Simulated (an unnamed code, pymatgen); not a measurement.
# Lattice constants of Cs₃Sb₂I₉: measured and computed

Cs₃Sb₂I₉, trigonal, space group P3̄m1 (No. 164), with a = 8.435 Å and c = 10.390 Å, as measured (Zhurnal Strukturnoi Khimii 40, 705 (1999)). The cell and the atoms were relaxed at zero pressure with five functionals in the unnamed code.

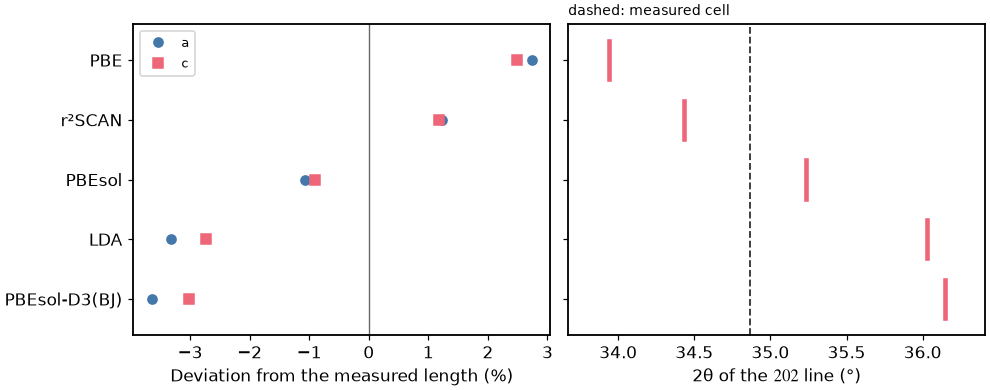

PBEsol comes closest to the measured volume (−3.0 %); PBEsol-D3(BJ) gives the smallest cell (−9.9 %) and PBE the largest (+8.2 %). LDA, PBEsol and PBE follow in their usual order: LDA binds most strongly, PBE least. The dispersion correction in PBEsol-D3(BJ) makes the cell's volume 7.2 % smaller than with PBEsol alone. In a powder pattern that matters: with Co Kα radiation (1.7903 Å) the (202) line stands at 34.87° for the measured cell and between 33.94° and 36.15° for the computed ones. The computed cells leave out thermal expansion and zero-point motion, which usually make a real cell slightly larger; the temperature of the measurement isn't recorded.

| functional | a (Å) | c (Å) | volume (%) |
| --- | --- | --- | --- |
| measured | 8.435 | 10.390 |  |
| PBEsol-D3(BJ) | 8.128 | 10.076 | −9.9 |
| LDA | 8.156 | 10.107 | −9.1 |
| PBEsol | 8.345 | 10.297 | −3.0 |
| r²SCAN | 8.539 | 10.513 | +3.7 |
| PBE | 8.665 | 10.648 | +8.2 |

Wall times of the underlying runs (Cs3Sb2I9), all on 4 threads of Arm Neoverse V1, shared host:

| program | run | level | atoms | k-mesh | cutoff | wall time |
| --- | --- | --- | --- | --- | --- | --- |
| pymatgen | X-ray powder pattern | – | – | – | – | 2.4 s |
| unnamed code | cell relaxation | PBEsol | 14 | 4×4×3 | 420 eV | 54 s |
| unnamed code | cell relaxation | PBEsol-D3(BJ) | 14 | 4×4×3 | 420 eV | 92 s |
| unnamed code | cell relaxation | r2SCAN | 14 | 4×4×3 | 500 eV | 1.9 min |
| unnamed code | cell relaxation | LDA | 14 | 4×4×3 | 420 eV | 79 s |
| unnamed code | cell relaxation | PBE | 14 | 4×4×3 | 420 eV | 64 s |
